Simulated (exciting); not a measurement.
# The Cu L₃ edge of CuCl, electron and core hole interacting

CuCl, hexagonal, space group P6₃mc (No. 186); a = 3.910 Å and c = 6.420 Å. The absorbing Cu atom has four Cl at 2.38 to 2.47 Å as nearest neighbours. The all-electron program exciting solved the Bethe–Salpeter equation for the Cu L₃ edge on LDA bands, with 30 empty bands on 4 × 4 × 2 k-points and a Lorentzian half width of 0.45 eV. One curve leaves out the interaction between the excited electron and the core hole.

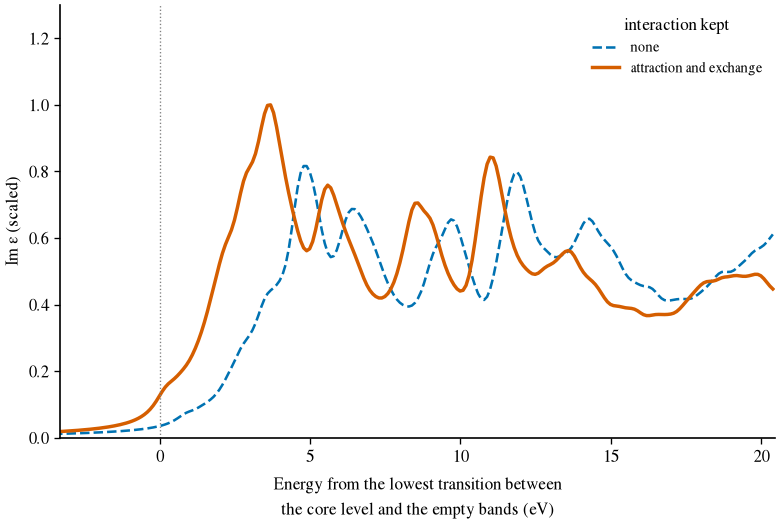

In the range drawn the curve without any interaction is highest at 4.8 and 11.9 eV, the one with the full interaction at 3.6 eV. Of the absorption drawn, the part below 3 eV rises from 5 to 12 %: the attraction between the electron and the hole moves weight down. The first bright line lies 0.2 eV above the plot's zero but 0.7 eV below the lowest transition that this mesh of k-points holds: the core hole attracts the electron, but whether it binds it this run doesn't tell. On 32 k-points such energies aren't converged. Leaving out the exchange part of the interaction changes the curve by at most 1 % of its height. Fine structure above the first lines is partly a ripple of the mesh. Absolute edge energies aren't given, since Kohn–Sham levels miss them by far. CuCl normally takes another structure (F4̄3m).

Values given without a source come from calculations.

Measured cost of this study's runs, whether or not they are used above (exciting, LDA, LAPW, CuCl, 4 atoms), on shared hosts:

| run | k-mesh | empty bands | hardware | runs | wall time |
| --- | --- | --- | --- | --- | --- |
| SCF | 5×5×2 | – | 2 MPI ranks of Intel Xeon Platinum 8488C (Sapphire Rapids) | 2 | 27 to 33 s each |
| core-level BSE | 4×4×2 | 30 | 2 MPI ranks of Intel Xeon Platinum 8488C (Sapphire Rapids) | 1 | 19 min |
| independent-particle core spectrum, from stored matrix elements | 4×4×2 | 30 | 2 threads of Intel Xeon Platinum 8488C (Sapphire Rapids) | 1 | 1.5 s |
| core-level BSE without exchange, from stored matrix elements | 4×4×2 | 30 | 2 threads of Intel Xeon Platinum 8488C (Sapphire Rapids) | 1 | 52 s |

Each time is that of one step. Some steps read the files of earlier runs, which need not all be listed here.
